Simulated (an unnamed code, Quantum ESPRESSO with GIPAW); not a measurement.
# K3ScF6: from the crystal structure to its NMR spectrum, part 2 of 2

The task is to compute the NMR parameters of K3ScF6 site by site.

Quantum ESPRESSO with GIPAW; PBEsol.

So far. Step 2 (Ground state): It converged in 11 cycles to an estimated accuracy of 9e-11 Ry, on 4 irreducible k-points.

### 3. Magnetic response

Level of this step: DFT, PBEsol, plane-wave PAW (pslibrary 1.0.0 recipes), scalar-relativistic, GIPAW shieldings (Quantum ESPRESSO with GIPAW).

A uniform field breaks periodicity, so gipaw.x applies it as a wave of small q and takes the limit. It solves for the first-order states, builds the induced current and gets the field at each nucleus by Biot–Savart; the PAW spheres add what the smooth waves miss near the nuclei. pawproj makes the reconstruction use the PAW data sets' own projectors.

nmr.in

```
&inputgipaw
  job = 'nmr'
  prefix = 'x'
  tmp_dir = './tmp/'
  restart_mode = 'from_scratch'
  verbosity = 'low'
  q_gipaw = 0.01
  spline_ps = .true.
  conv_threshold = 1.0d-14
  use_nmr_macroscopic_shape = .false.
  pawproj(1) = .true.
  pawproj(2) = .true.
  pawproj(3) = .true.
/
```

Run with:

```console
> mpirun -np 4 gipaw.x -in nmr.in > nmr.out
```

The log of the run:

```text
[banner, memory and clock lines left out]
[a note of our patched build left out]

     Parallelizing q-star over 1 images

     IMPORTANT: XC functional enforced from input :
     Exchange-correlation= PBESOL
                           (   1   4  10   8   0   0   0)
     Any further DFT definition will be discarded
     Please, verify this is what you really want

     Check: negative core charge=   -0.000004
[...]
projs nearly linearly dependent: l=0  n1,n2= 1, 2  s=  0.99583929
[...]
alpha_pv=     90.2865 eV

     spline_ps is .false., expect some extrapolation errors

     q-space interpolation up to    72.00 Rydberg

     GIPAW job: nmr
     NMR macroscopic correction: no
[...]
Computing the magnetic susceptibility     isolve=0    ethr=  0.1000E-13
     Starting from scratch
     k-point #    1 of     4      pool #  1
[...]
End of magnetic susceptibility calculation

     f-sum rule (1st term):
           -74.5937          0.0000          0.0000
             0.0000        -74.5937          0.0000
             0.0000          0.0000        -74.5937

     f-sum rule (2nd term):
            -2.8111          0.0000          0.0000
             0.0000         -2.8111          0.0000
             0.0000          0.0000         -2.8111

     f-sum rule (should be   -77.3871):
           -77.4048          0.0000          0.0000
             0.0000        -77.4048          0.0000
             0.0000          0.0000        -77.4048

[... susceptibilities left out ...]
     Contributions to the NMR chemical shifts: -------------------------------

     Macroscopic shape contribution in ppm:                    0.00
             0.0000          0.0000          0.0000
             0.0000          0.0000          0.0000
             0.0000          0.0000          0.0000

     Core contribution in ppm:

     Atom  1  Sc  pos: (  0.000000  0.000000  0.000000)  core sigma:        1336.06
     Atom  2  K   pos: (  0.707107  0.707107  0.707107)  core sigma:        1192.38
     Atom  3  K   pos: (  0.353553  0.353553  0.353553)  core sigma:        1192.38
     Atom  4  K   pos: (  1.060660  1.060660  1.060660)  core sigma:        1192.38
     Atom  5  F   pos: (  0.707107  0.707107  1.097573)  core sigma:         305.83
     Atom  6  F   pos: (  0.707107  1.097573  0.707107)  core sigma:         305.83
     Atom  7  F   pos: (  0.707107  0.316640  0.707107)  core sigma:         305.83
     Atom  8  F   pos: (  1.097573  0.707107  0.707107)  core sigma:         305.83
     Atom  9  F   pos: (  0.707107  0.707107  0.316640)  core sigma:         305.83
     Atom 10  F   pos: (  0.316640  0.707107  0.707107)  core sigma:         305.83

     Bare contribution in ppm:

     Atom  1  Sc  pos: (  0.000000  0.000000  0.000000)  bare sigma:           6.34
[...]
Atom  2  K   pos: (  0.707107  0.707107  0.707107)  bare sigma:         116.44
[...]
Atom  3  K   pos: (  0.353553  0.353553  0.353553)  bare sigma:         129.23
[...]
Atom  4  K   pos: (  1.060660  1.060660  1.060660)  bare sigma:         129.23
[...]
Atom  5  F   pos: (  0.707107  0.707107  1.097573)  bare sigma:          68.46
[...]
Atom  6  F   pos: (  0.707107  1.097573  0.707107)  bare sigma:          68.46
[...]
Atom  7  F   pos: (  0.707107  0.316640  0.707107)  bare sigma:          68.46
[...]
Atom  8  F   pos: (  1.097573  0.707107  0.707107)  bare sigma:          68.46
[...]
Atom  9  F   pos: (  0.707107  0.707107  0.316640)  bare sigma:          68.46
[...]
Atom 10  F   pos: (  0.316640  0.707107  0.707107)  bare sigma:          68.46
[...]
Diamagnetic contribution in ppm:

     Atom  1  Sc  pos: (  0.000000  0.000000  0.000000)  dia sigma:          -9.52
[...]
Atom  2  K   pos: (  0.707107  0.707107  0.707107)  dia sigma:          -3.51
[...]
Atom  3  K   pos: (  0.353553  0.353553  0.353553)  dia sigma:          -3.50
[...]
Atom  4  K   pos: (  1.060660  1.060660  1.060660)  dia sigma:          -3.50
[...]
Atom  5  F   pos: (  0.707107  0.707107  1.097573)  dia sigma:          43.06
[...]
Atom  6  F   pos: (  0.707107  1.097573  0.707107)  dia sigma:          43.06
[...]
Atom  7  F   pos: (  0.707107  0.316640  0.707107)  dia sigma:          43.06
[...]
Atom  8  F   pos: (  1.097573  0.707107  0.707107)  dia sigma:          43.06
[...]
Atom  9  F   pos: (  0.707107  0.707107  0.316640)  dia sigma:          43.06
[...]
Atom 10  F   pos: (  0.316640  0.707107  0.707107)  dia sigma:          43.06
[...]
Paramagnetic contribution in ppm:

     Atom  1  Sc  pos: (  0.000000  0.000000  0.000000)  para sigma:        -192.92
[...]
Atom  2  K   pos: (  0.707107  0.707107  0.707107)  para sigma:        -251.34
[...]
Atom  3  K   pos: (  0.353553  0.353553  0.353553)  para sigma:        -167.10
[...]
Atom  4  K   pos: (  1.060660  1.060660  1.060660)  para sigma:        -167.10
[...]
Atom  5  F   pos: (  0.707107  0.707107  1.097573)  para sigma:          78.74
[...]
Atom  6  F   pos: (  0.707107  1.097573  0.707107)  para sigma:          78.74
[...]
Atom  7  F   pos: (  0.707107  0.316640  0.707107)  para sigma:          78.74
[...]
Atom  8  F   pos: (  1.097573  0.707107  0.707107)  para sigma:          78.74
[...]
Atom  9  F   pos: (  0.707107  0.707107  0.316640)  para sigma:          78.74
[...]
Atom 10  F   pos: (  0.316640  0.707107  0.707107)  para sigma:          78.74
[...]
Paramagnetic US occ-occ contribution in ppm:

     Atom  1  Sc  pos: (  0.000000  0.000000  0.000000)  para_oo sigma:          -7.28
[...]
Atom  2  K   pos: (  0.707107  0.707107  0.707107)  para_oo sigma:          -3.17
[...]
Atom  3  K   pos: (  0.353553  0.353553  0.353553)  para_oo sigma:          -0.36
[...]
Atom  4  K   pos: (  1.060660  1.060660  1.060660)  para_oo sigma:          -0.36
[...]
Atom  5  F   pos: (  0.707107  0.707107  1.097573)  para_oo sigma:           2.65
[...]
Atom  6  F   pos: (  0.707107  1.097573  0.707107)  para_oo sigma:           2.65
[...]
Atom  7  F   pos: (  0.707107  0.316640  0.707107)  para_oo sigma:           2.65
[...]
Atom  8  F   pos: (  1.097573  0.707107  0.707107)  para_oo sigma:           2.65
[...]
Atom  9  F   pos: (  0.707107  0.707107  0.316640)  para_oo sigma:           2.65
[...]
Atom 10  F   pos: (  0.316640  0.707107  0.707107)  para_oo sigma:           2.65
[...]
Paramagnetic US L_R Q_R contribution in ppm:

     Atom  1  Sc  pos: (  0.000000  0.000000  0.000000)  para_lq sigma:        -389.07
[...]
Atom  2  K   pos: (  0.707107  0.707107  0.707107)  para_lq sigma:          98.68
[...]
Atom  3  K   pos: (  0.353553  0.353553  0.353553)  para_lq sigma:         105.53
[...]
Atom  4  K   pos: (  1.060660  1.060660  1.060660)  para_lq sigma:         105.53
[...]
Atom  5  F   pos: (  0.707107  0.707107  1.097573)  para_lq sigma:        -321.98
[...]
Atom  6  F   pos: (  0.707107  1.097573  0.707107)  para_lq sigma:        -321.98
[...]
Atom  7  F   pos: (  0.707107  0.316640  0.707107)  para_lq sigma:        -321.98
[...]
Atom  8  F   pos: (  1.097573  0.707107  0.707107)  para_lq sigma:        -321.98
[...]
Atom  9  F   pos: (  0.707107  0.707107  0.316640)  para_lq sigma:        -321.98
[...]
Atom 10  F   pos: (  0.316640  0.707107  0.707107)  para_lq sigma:        -321.98
[...]
Total NMR chemical shifts in ppm: ---------------------------------------
     (adopting the Simpson convention for anisotropy and asymmetry)-----------

     Atom  1  Sc  pos: (  0.000000  0.000000  0.000000)  Total sigma:         743.61
           743.6083         -0.0000         -0.0000
            -0.0000        743.6083          0.0000
            -0.0000         -0.0000        743.6083

     Sc      1    anisotropy:      0.00    eta:    0.0000
[...]
Atom  2  K   pos: (  0.707107  0.707107  0.707107)  Total sigma:        1149.50
          1149.4962         -0.0000         -0.0000
            -0.0000       1149.4962          0.0000
            -0.0000          0.0000       1149.4962

     K       2    anisotropy:     -0.00    eta:    0.0000
[...]
Atom  3  K   pos: (  0.353553  0.353553  0.353553)  Total sigma:        1256.18
          1256.1840         -0.0000         -0.0000
            -0.0000       1256.1840          0.0000
            -0.0000          0.0000       1256.1840

     K       3    anisotropy:      0.00    eta:    0.0000
[...]
Atom  4  K   pos: (  1.060660  1.060660  1.060660)  Total sigma:        1256.18
[... its tensor is left out ...]
     Atom  5  F   pos: (  0.707107  0.707107  1.097573)  Total sigma:         176.76
            83.5399          0.0000          0.0000
            -0.0000         83.5399          0.0000
             0.0000          0.0000        363.1857

     F       5    anisotropy:    279.65    eta:    0.0000
[...]
Atom  6  F   pos: (  0.707107  1.097573  0.707107)  Total sigma:         176.76
[... its tensor is left out ...]
     Atom  7  F   pos: (  0.707107  0.316640  0.707107)  Total sigma:         176.76
[... its tensor is left out ...]
     Atom  8  F   pos: (  1.097573  0.707107  0.707107)  Total sigma:         176.76
[... its tensor is left out ...]
     Atom  9  F   pos: (  0.707107  0.707107  0.316640)  Total sigma:         176.76
[... its tensor is left out ...]
     Atom 10  F   pos: (  0.316640  0.707107  0.707107)  Total sigma:         176.76
[... its tensor is left out ...]
```

Hardware: 4 MPI ranks of Arm Neoverse V2, shared host.

The f-sum rule is met to 0.018 of 77.4 (0.02 %). Converged shieldings require that this miss be small, but a small miss does not prove them.

From the symmetric part of each tensor, with principal values σ11 ≤ σ22 ≤ σ33: σ_iso is their mean, the span is σ33 − σ11 and the skew 3(σ_iso − σ22)/span. (gipaw.x prints an anisotropy in another convention.)

| site | atom no. | atoms in cell | σ_iso (ppm) | span (ppm) | skew |
| --- | --- | --- | --- | --- | --- |
| Sc | 1 | 1 | 744 | 0 | - |
| K(1) | 2 | 1 | 1149.5 | 0.0 | - |
| K(2) | 3 | 2 | 1256.2 | 0.0 | - |
| F | 5 | 6 | 176.8 | 279.6 | 1.00 |

The macroscopic shape term is switched off. For a spherical sample the valence susceptibility of this run would add about 7 ppm to every site, a rough estimate, since the susceptibility converges slowly and lacks part of the PAW terms. Differences within the crystal don't depend on it, but shieldings of different compounds can't be compared to better than a few ppm without it.

Sc, K(1) and K(2) sit on cubic site symmetry, where the tensor must be isotropic. An axis of order three or more runs through F, so two principal values coincide and the skew is ±1. In this run the largest span is that of F (site symmetry 4mm), with principal values 83.5, 83.5 and 363.2 ppm.

How the isotropic values are made up (ppm). The core part is that of the free atom's core; bare is the current of the smooth valence states; the last two are what the PAW spheres add to the diamagnetic and the paramagnetic current:

| site | core | bare | reconstruction, dia | reconstruction, para |
| --- | --- | --- | --- | --- |
| Sc | 1336.1 | 6.3 | -9.5 | -589.3 |
| K(1) | 1192.4 | 116.4 | -3.5 | -155.8 |
| K(2) | 1192.4 | 129.2 | -3.5 | -61.9 |
| F | 305.8 | 68.5 | 43.1 | -240.6 |

The quadrupolar nuclei (45Sc and 39K) sit on sites where the field gradient vanishes by symmetry, so they have no quadrupolar coupling.

### 4. NMR parameters by site

A shielding is counted from the bare nucleus and a shift from a reference compound, with the opposite sign. A fitted line does better than one reference, as its slope takes up part of the functional's error.

Shifts follow from reference lines fitted to measured solids with this functional and these files. 19F bound to cations with low empty d or f shells (Ca, Sc, Ti, La and kin; for O also their heavier kin), which semilocal functionals deshield too much: δ = (44.2 − σ) / 1.409, zero at CFCl3, fitted to 5 measured values, from CaF2, LaF3 and ScF3, with a scatter of 5.3 ppm r.m.s., on σ without the shape term. Kinds of site that fitted badly were split off after the misses were seen, so the scatter is that of the points kept.

Covalently bonded atoms count as neighbours within 1.18 times the sum of their radii. Otherwise a cation's neighbours lie within 1.2 times its shortest bond (1.3 for large cations, each anion's radius taken off where they differ), and an anion's are the cations that count it.

| site | atom no. | atoms in cell | surroundings | bonds (Å) | δ_iso (ppm) |
| --- | --- | --- | --- | --- | --- |
| Sc | 1 | 1 | ScF6 | 2.003 | - |
| K(1) | 2 | 1 | KF6 | 2.469 | - |
| K(2) | 3 | 2 | KF12 | 3.171 | - |
| F | 5 | 6 | bound to ScK5 | 2.00 to 3.17 | -94.0 |

By surroundings the K shieldings are 6-coordinate: 1149.5; 12-coordinate: 1256.2 ppm.

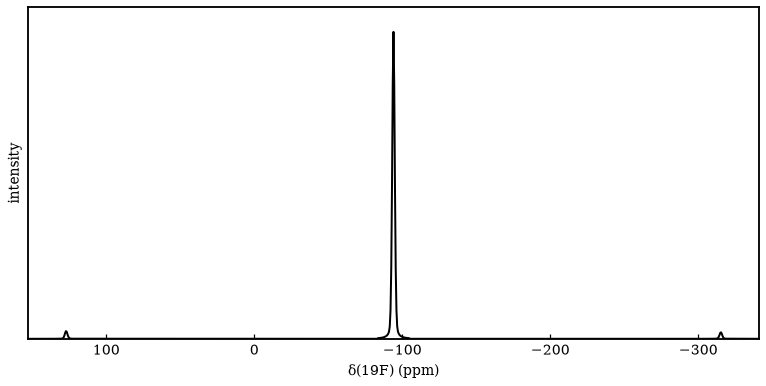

Simulated spectrum: 19F MAS at 62.5 kHz, 7.05 T (282.5 MHz), lines broadened by 2 ppm; rigid lattice, with dipolar and J couplings left out. Lines over 1.5 % of the strongest (ppm: area): 127.2: 0.03, -94.0: 1.00, -315.2: 0.02. Spinning sidebands lie 221.2 ppm apart.

### 5. Other settings and structures

Each row names what was changed: another mesh tests the sampling of the zone; another cell volume at fixed fractional coordinates shows the pull of bond length.

Changes of σ_iso (ppm) against the run above (PBEsol, cutoffs 60 and 410 Ry, mesh 3×3×3).

| run | f-sum miss | Sc | K(1) | K(2) | F |
| --- | --- | --- | --- | --- | --- |
| mesh 4×4×4 | 0.017 | +0.1 | +0.1 | +0.1 | +0.1 |
| volume × 1.040 | 0.018 | +3.4 | +12.4 | +5.5 | +1.7 |

The largest move is +12.4 ppm, on K(1), from volume × 1.040.

### 6. Outcome

```json
{"19F shift": "-94.0 ppm", "45Sc shielding without shape term": "744 ppm", "39K shielding without shape term": "1149.5, 1256.2 ppm"}
```

In words: 19F has one site (bound to ScK5), with isotropic shift -94.0 ppm. Going to mesh 4×4×4 changes no isotropic shielding by more than 0.12 ppm, so the main run is converged in that respect. A higher cutoff was not carried through on these files. Semilocal functionals place the empty 3d states of Sc too low, which is known to deshield neighbouring F too much. This build of gipaw.x prints that it is not audited and that its numbers are no references by themselves. It also reports spline_ps as false although the input sets it; why was not traced.

[Banner, clock, file and message-heading lines were taken out of the pw.x and gipaw.x logs.]

[Logs are printed without paths, hosts, clocks, repeated set-up lines and the standing remarks that a program may print on its own settings, such as how far it seeks lower states.]

[Hosts, paths, dates, database ids (printed as entryN), source tags and the programs' standing remarks are cut or masked in the printed files.]

[Where no reference line passes its bar on scatter, no shift is given, so a measured shift of this compound may stand uncompared.]

[This study's Quantum ESPRESSO runs used a patched development version (8.0dev).]
